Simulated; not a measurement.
# CHGeSi (doublet): one geometry, many settings at a displaced geometry (v1)

What do other methods and options give for CHGeSi (doublet) at this geometry, and how long do they take?

Program: an electronic-structure code, Gaussian basis. Level of theory: the settings change from run to run. These are calculated values, not measurements.

34 further runs of the same task are left out: 21 that didn't finish, 13 set aside as unsound or not needed.

## 1. The geometry

The geometry is a PBE0/def2-TZVP stationary point (not a proven minimum) with its atoms shifted at random (size 0.040 Å). No spin-orbit coupling is included. The filled d shell of Ge may be among the frozen orbitals whatever the setting's name suggests; the logs give the count.

4 atoms, charge 0, spin multiplicity 2.

Atoms are counted from 1 here; the program's logs count them from 0.

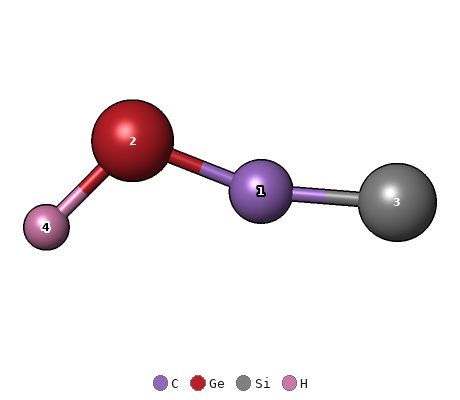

The structure; carbon purple, germanium red, silicon grey, hydrogen pink; atoms are numbered from 1 in the order of the file.

## 2. MRCISD+Q(7,7)/STO-3G

in.yaml

```yaml
crystal:
  periodic: [false, false, false]
  atoms:
    - {symbol: C, position_ang: [0.002307, 0.140825, -0.648991]}
    - {symbol: Ge, position_ang: [0.001503, 0.394820, 1.105282]}
    - {symbol: Si, position_ang: [0.049472, 0.408983, -2.381473]}
    - {symbol: H, position_ang: [-0.053281, -0.944628, 1.925183]}
basis:
  gaussian: {orbitals: STO-3G}
magnetization: {spin_polarized: false, initial_magnetization: 1}
hamiltonian: {pseudopotentials: {relativity: scalar}}
correlation: {method: fic_mrcisd_q, electrons: outside_noble_gas, active_space: {window: {electrons: 7, orbitals: 7}, states: [{multiplicity: 2, weights: [1, 1, 0.5, 0.5]}], root: 2}}
scf: {lower_state_search: off}
```

Started as:

```bash
dft run in.yaml --threads 1 --pin off --events-out ev --progress --plain --max-ram 2393MiB
```

Output:

```text
Functional definition: HF
  name "HF"
  cite "Fock, Z. Phys. 61, 126 (1930) doi:10.1007/BF01340294"
  parent pbe
  exchange = exact_x
  correlation = 0
these checks for a lower state are left out or cut short: stability, starts, cluster_reference, orbital_swaps, neighbouring_geometries, increment
493 factors; integrals over basis functions are off by at most 5.7e-8 eV
mean field evaluation 1: about -65099.2327 eV, gradient 1.6e1 eV
mean field evaluation 2: about -65099.2574 eV, gradient 1.6e1 eV
mean field evaluation 4: about -65100.6504 eV, gradient 2.2e0 eV
mean field evaluation 8: about -65100.8502 eV, gradient 2.1e-1 eV
mean field -65100.85538631 eV, -2392.4123085023 hartree, gradient 3.3e-6 eV, S^2 0.750000; 0 other end points of the search recorded, 0 dependent functions left out
reference -65100.85538631 eV, -2392.4123085023 hartree; 27, 26 occupied and 6, 7 virtual orbitals, 493 factors
state -65103.55534889 eV, -2392.5115302969 hartree
state -65102.62582332 eV, -2392.4773708625 hartree
state -65102.00792056 eV, -2392.4546633547 hartree
state -65101.91401982 eV, -2392.4512125663 hartree
contracted CI cycle   1: correlation 0.00000000 eV, 0.0000000000 hartree, residual 9.67e0 eV
contracted CI cycle   2: correlation -2.22796215 eV, -0.0818760990 hartree, residual 2.06e0 eV
contracted CI cycle   3: correlation -2.34573934 eV, -0.0862043308 hartree, residual 4.49e-1 eV
contracted CI cycle   4: correlation -2.35131438 eV, -0.0864092096 hartree, residual 1.32e-1 eV
contracted CI cycle   5: correlation -2.35180065 eV, -0.0864270799 hartree, residual 4.28e-2 eV
contracted CI cycle   6: correlation -2.35185254 eV, -0.0864289866 hartree, residual 1.39e-2 eV
contracted CI cycle   7: correlation -2.35185819 eV, -0.0864291943 hartree, residual 4.83e-3 eV
contracted CI cycle   8: correlation -2.35185890 eV, -0.0864292205 hartree, residual 1.51e-3 eV
state -65103.55534889 eV, -2392.5115302969 hartree; corrected -65106.06577528 eV, -2392.6037867652 hartree
contracted CI cycle   1: correlation 0.00000000 eV, 0.0000000000 hartree, residual 9.37e0 eV
contracted CI cycle   2: correlation -2.11476875 eV, -0.0777163183 hartree, residual 2.05e0 eV
contracted CI cycle   3: correlation -2.23527297 eV, -0.0821447664 hartree, residual 4.67e-1 eV
contracted CI cycle   4: correlation -2.24190721 eV, -0.0823885705 hartree, residual 1.56e-1 eV
contracted CI cycle   5: correlation -2.24267112 eV, -0.0824166436 hartree, residual 6.02e-2 eV
contracted CI cycle   6: correlation -2.24279221 eV, -0.0824210933 hartree, residual 2.37e-2 eV
contracted CI cycle   7: correlation -2.24280989 eV, -0.0824217432 hartree, residual 9.42e-3 eV
contracted CI cycle   8: correlation -2.24281268 eV, -0.0824218459 hartree, residual 3.54e-3 eV
contracted CI cycle   9: correlation -2.24281311 eV, -0.0824218614 hartree, residual 1.35e-3 eV
state -65102.62582332 eV, -2392.4773708625 hartree; corrected -65105.01615556 eV, -2392.5652139518 hartree
contracted CI cycle   1: correlation 0.00000000 eV, 0.0000000000 hartree, residual 9.41e0 eV
contracted CI cycle   2: correlation -2.14714143 eV, -0.0789059922 hartree, residual 2.07e0 eV
contracted CI cycle   3: correlation -2.27180249 eV, -0.0834872016 hartree, residual 4.72e-1 eV
contracted CI cycle   4: correlation -2.27850529 eV, -0.0837335249 hartree, residual 1.32e-1 eV
contracted CI cycle   5: correlation -2.27902247 eV, -0.0837525309 hartree, residual 3.65e-2 eV
contracted CI cycle   6: correlation -2.27906138 eV, -0.0837539609 hartree, residual 1.11e-2 eV
contracted CI cycle   7: correlation -2.27906482 eV, -0.0837540874 hartree, residual 4.03e-3 eV
contracted CI cycle   8: correlation -2.27906529 eV, -0.0837541047 hartree, residual 1.32e-3 eV
state -65102.00792056 eV, -2392.4546633547 hartree; corrected -65104.44339923 eV, -2392.5441655452 hartree
contracted CI cycle   1: correlation 0.00000000 eV, 0.0000000000 hartree, residual 9.44e0 eV
contracted CI cycle   2: correlation -2.19452131 eV, -0.0806471705 hartree, residual 2.05e0 eV
contracted CI cycle   3: correlation -2.32059957 eV, -0.0852804612 hartree, residual 4.71e-1 eV
contracted CI cycle   4: correlation -2.32853519 eV, -0.0855720899 hartree, residual 1.62e-1 eV
contracted CI cycle   5: correlation -2.32969749 eV, -0.0856148037 hartree, residual 6.98e-2 eV
contracted CI cycle   6: correlation -2.32989385 eV, -0.0856220196 hartree, residual 2.77e-2 eV
contracted CI cycle   7: correlation -2.32991825 eV, -0.0856229164 hartree, residual 9.65e-3 eV
contracted CI cycle   8: correlation -2.32992094 eV, -0.0856230152 hartree, residual 2.92e-3 eV
contracted CI cycle   9: correlation -2.32992121 eV, -0.0856230250 hartree, residual 9.39e-4 eV
state -65101.91401982 eV, -2392.4512125663 hartree; corrected -65104.42204918 eV, -2392.5433809450 hartree
Total energy: -65104.44339923 eV, -2392.5441655452 hartree
Relativity: scalar
Checks for a lower state left out: stability, starts, cluster_reference, orbital_swaps, neighbouring_geometries, increment
```

Wall time 17 s (1 thread of Intel Xeon at 2.50GHz, shared host).

From the report: 1,225 determinants; active occupations (of the averaged states) 1.96, 1.70, 1.62, 1.01, 0.45, 0.14, 0.12.

## 3. BCCD/STO-3G

in.yaml

```yaml
crystal:
  periodic: [false, false, false]
  atoms:
    - {symbol: C, position_ang: [0.002307, 0.140825, -0.648991]}
    - {symbol: Ge, position_ang: [0.001503, 0.394820, 1.105282]}
    - {symbol: Si, position_ang: [0.049472, 0.408983, -2.381473]}
    - {symbol: H, position_ang: [-0.053281, -0.944628, 1.925183]}
basis:
  gaussian: {orbitals: STO-3G}
magnetization: {spin_polarized: false, initial_magnetization: 1}
hamiltonian: {xc: {name: PBE0}}
correlation: {method: bccd, electrons: outside_noble_gas}
```

Same command.

Output:

```text
Functional definition: PBE0
  name "PBE0"
  cite "Adamo & Barone, J. Chem. Phys. 110, 6158 (1999) doi:10.1063/1.478522"
  cite "Perdew, Burke & Ernzerhof, Phys. Rev. Lett. 77, 3865 (1996) doi:10.1103/PhysRevLett.77.3865"
  parent pbe
  parameter a = 0.25
  parameter kappa = 0.804
  parameter beta = 0.06672455060314922
  exchange = (1 - a)*pbe_x(kappa = kappa, mu = beta*pi^2/3) + a*exact_x
  correlation = pbe_c(beta = beta)
351 factors; integrals over basis functions are off by at most 2.6e-5 eV
mean field evaluation 1: about -64662.2349 eV, gradient 6.7e1 eV
mean field evaluation 2: about -64662.2287 eV, gradient 6.7e1 eV
mean field evaluation 4: about -64669.4492 eV, gradient 3.9e1 eV
mean field evaluation 8: about -64677.6030 eV, gradient 1.1e0 eV
mean field evaluation 16: about -64677.6075 eV, gradient 6.7e-4 eV
mean field evaluation 32: about -64670.4776 eV, gradient 3.5e1 eV
mean field -64677.60750359 eV, -2376.8582356999 hartree, gradient 1.5e-6 eV, S^2 0.750000; 4 other end points of the search recorded, 0 dependent functions left out
mean field evaluation 64: about -64630.5911 eV, gradient 1.4e-1 eV
unrestricted determinant -64630.78853855 eV, -2375.1376704698 hartree, S^2 1.3761
20 core orbitals not correlated, not the lowest: weight in the atoms' cores, before any rotation towards them, 0.869 or more for the frozen orbitals, at most 0.082 for the correlated occupied ones
reference -64629.16737339 eV, -2375.0780937489 hartree; 7, 6 occupied and 6, 7 virtual orbitals, 351 factors
second order -4.92273774 eV of doubles, -0.18258823 eV of singles
cycle   1  -4.76513184 eV  change    3.4e-1 eV  update   1.3e-1
cycle   2  -5.05833359 eV  change   -2.9e-1 eV  update   6.4e-2
cycle   3  -5.21895950 eV  change   -1.6e-1 eV  update   3.1e-2
cycle   4  -5.24743880 eV  change   -2.8e-2 eV  update   2.2e-2
cycle   5  -5.28800837 eV  change   -4.1e-2 eV  update   1.8e-2
cycle   6  -5.30314780 eV  change   -1.5e-2 eV  update   1.3e-2
cycle   7  -5.31249044 eV  change   -9.3e-3 eV  update   9.4e-3
cycle   8  -5.32396479 eV  change   -1.1e-2 eV  update   6.1e-3
cycle   9  -5.32332268 eV  change    6.4e-4 eV  update   3.8e-3
cycle  10  -5.32068487 eV  change    2.6e-3 eV  update   2.2e-3
cycle  11  -5.32614630 eV  change   -5.5e-3 eV  update   1.3e-3
cycle  12  -5.32293480 eV  change    3.2e-3 eV  update   8.8e-4
cycle  13  -5.32447119 eV  change   -1.5e-3 eV  update   4.8e-4
cycle  14  -5.32360221 eV  change    8.7e-4 eV  update   2.6e-4
cycle  15  -5.32369505 eV  change   -9.3e-5 eV  update   1.3e-4
cycle  16  -5.32365323 eV  change    4.2e-5 eV  update   6.6e-5
cycle  17  -5.32367050 eV  change   -1.7e-5 eV  update   3.6e-5
cycle  18  -5.32366573 eV  change    4.8e-6 eV  update   2.3e-5
cycle  19  -5.32367704 eV  change   -1.1e-5 eV  update   1.5e-5
WARN: in the space of 8 natural orbitals, full CI finds another state of this spin 0.701 eV below this run's state, or below the method's energy where it doesn't find this run's state
WARN: the results are in doubt because among natural orbitals full CI differs from the method by -0.256 eV
Total energy: -64634.49105043 eV, -2375.2737352718 hartree
In doubt: among natural orbitals full CI differs from the method by -0.256 eV
```

Wall time 9 s (1 thread of Intel Xeon at 2.50GHz, shared host).

From the report: correlation -5.3237 eV; largest double amplitude 0.11. The program marks this result as in doubt; its last lines say why.

## 4. MP2 on ROHF/6-31G*

Changes to in.yaml since step 3:

```diff
@@ -8,5 +8,4 @@
 basis:
-  gaussian: {orbitals: STO-3G}
+  gaussian: {orbitals: "6-31G*"}
 magnetization: {spin_polarized: false, initial_magnetization: 1}
-hamiltonian: {xc: {name: PBE0}}
-correlation: {method: bccd, electrons: outside_noble_gas}
+correlation: {method: mp2, electrons: outside_noble_gas}
```

The command is unchanged.

Output:

```text
Functional definition: HF
  name "HF"
  cite "Fock, Z. Phys. 61, 126 (1930) doi:10.1007/BF01340294"
  parent pbe
  exchange = exact_x
  correlation = 0
651 factors; integrals over basis functions are off by at most 6.6e-4 eV
mean field evaluation 1: about -65366.5539 eV, gradient 3.0e1 eV
mean field evaluation 2: about -65366.5759 eV, gradient 3.0e1 eV
mean field evaluation 4: about -65369.4161 eV, gradient 3.2e0 eV
mean field evaluation 8: about -65369.4987 eV, gradient 7.5e-1 eV
mean field evaluation 16: about -65369.6051 eV, gradient 8.3e-2 eV
mean field evaluation 32: about -65369.6028 eV, gradient 3.3e-1 eV
mean field evaluation 64: about -65368.7149 eV, gradient 1.1e0 eV
mean field evaluation 96: about -65369.6055 eV, gradient 1.4e-2 eV
mean field -65369.60550070 eV, -2402.2886930409 hartree, gradient 2.2e-6 eV, S^2 0.750000; 7 other end points of the search recorded, 0 dependent functions left out
mean field evaluation 128: about -65369.7009 eV, gradient 8.5e-2 eV
mean field evaluation 160: about -65369.7121 eV, gradient 2.3e-1 eV
mean field evaluation 192: about -65368.6794 eV, gradient 4.6e0 eV
mean field evaluation 224: about -65369.4965 eV, gradient 2.6e0 eV
unrestricted determinant -65369.77596249 eV, -2402.2949573961 hartree, S^2 1.5546
20 core orbitals not correlated: weight in the atoms' cores, before any rotation towards them, 0.999 or more for the frozen orbitals, at most 0.001 for the correlated occupied ones
reference -65369.60550070 eV, -2402.2886930409 hartree; 7, 6 occupied and 44, 45 virtual orbitals, 651 factors
second order -7.12414686 eV of doubles, -0.04709948 eV of singles
Total energy: -65376.77674704 eV, -2402.5522314827 hartree
```

Wall time 39 s (1 thread of Intel Xeon at 2.50GHz, shared host).

## 5. All runs side by side

 † marks a result that the program doubts.

```
                                                              level         correlated  functions  energy (eV)  time
MRCISD+Q(7,7)/STO-3G (excited root 2 of an average, relativity set)  outside noble gas         33  -65104.4434  17 s
                                   BCCD/STO-3G (on PBE0 orbitals) †  outside noble gas         33  -64634.4911   9 s
                                                 MP2 on ROHF/6-31G*  outside noble gas         71  -65376.7767  39 s
```

## 6. What came out

```
quantity                                  value
    runs                                      3
quickest  BCCD/STO-3G (on PBE0 orbitals) †, 9 s
 slowest               MP2 on ROHF/6-31G*, 39 s
```

What this shows: Total energies in different bases, with other cores or another treatment of relativity can't be set against each other. MP2 on ROHF/6-31G* took 4 times as long as BCCD/STO-3G (on PBE0 orbitals) †; the jobs differ in more than the method.
